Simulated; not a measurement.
# Se on the O site in BaZrO₃: how the atoms around it move

Se on the O site in BaZrO₃, a crystal with space group Pm3̄m: charge state −1, in a supercell of 40 atoms whose total spin moment was set to 1 μB. The atoms were relaxed with r²SCAN.

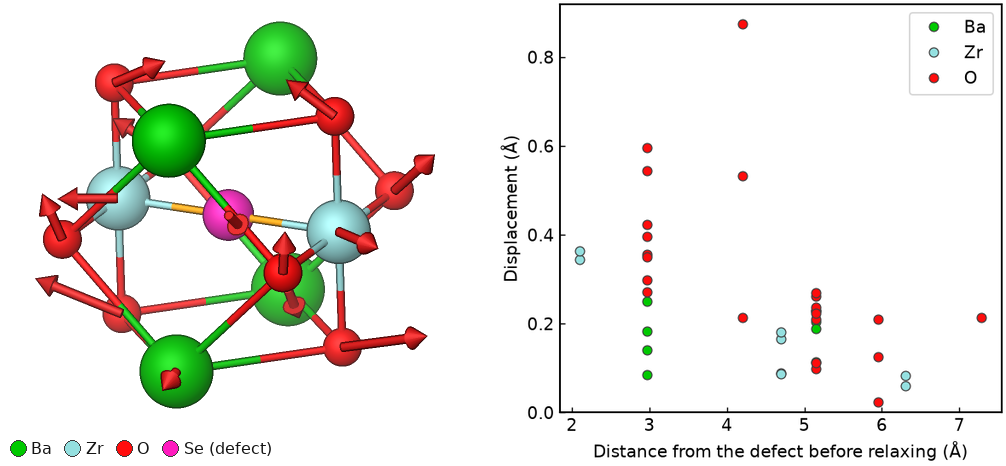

Left: the surroundings of the defect before relaxing, with arrows 3 times as long as the displacements. Right: how far each other atom moves.

The nearest neighbours of the Se atom are two Zr. Their distance from it grows from 2.10 to 2.45 Å on average. Se itself leaves the site's centre by 0.26 Å. The largest displacement of another atom is 0.88 Å; beyond 4.2 Å, half the shortest distance between a defect and its periodic image, no atom moves by more than 0.28 Å.

Measured cost: 5.5 min on 4 threads of Arm Neoverse V2, shared host (relaxation of atoms, r2SCAN, spin-polarised, Ba8Zr8SeO23, 40 atoms, charge -1, k-mesh 1×1×1, cutoff 500 eV).
